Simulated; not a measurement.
# Li₂MnBr₄: which moments are parallel?

Li₂MnBr₄, orthorhombic, space group Imm2 (No. 44). Collinear spins, PBE+U. Arrows show the moments; their direction in space is only a way to draw them. Other atoms are drawn small. Thin lines mark a cell that repeats in the calculation.

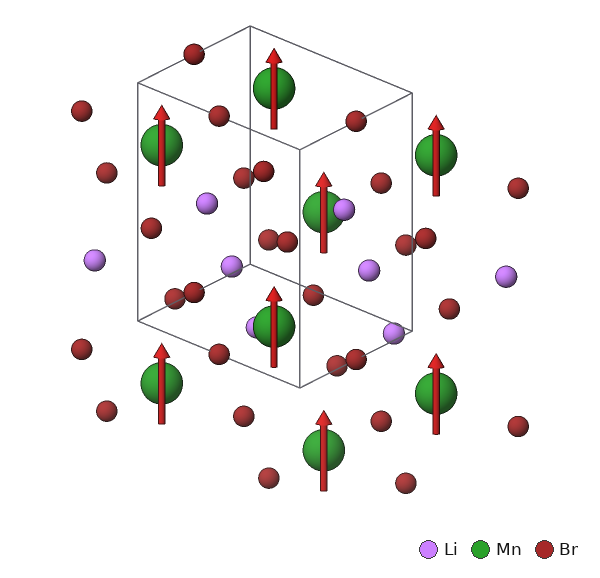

The Mn atoms carry 4.53 μB each, as the program attributes them to the atoms. The cell that ran holds one such atom, so the moments of all Mn atoms are parallel by construction. Whether this order is the lowest in energy takes runs of other orders to tell.

Cost of the run (SCF, PBE+U, spin-polarised, Li2MnBr4, 7 atoms, k-mesh 8×8×8, cutoff 420 eV): 30 s of wall time on 4 threads of Intel Xeon Platinum 8559C (Emerald Rapids), shared host.
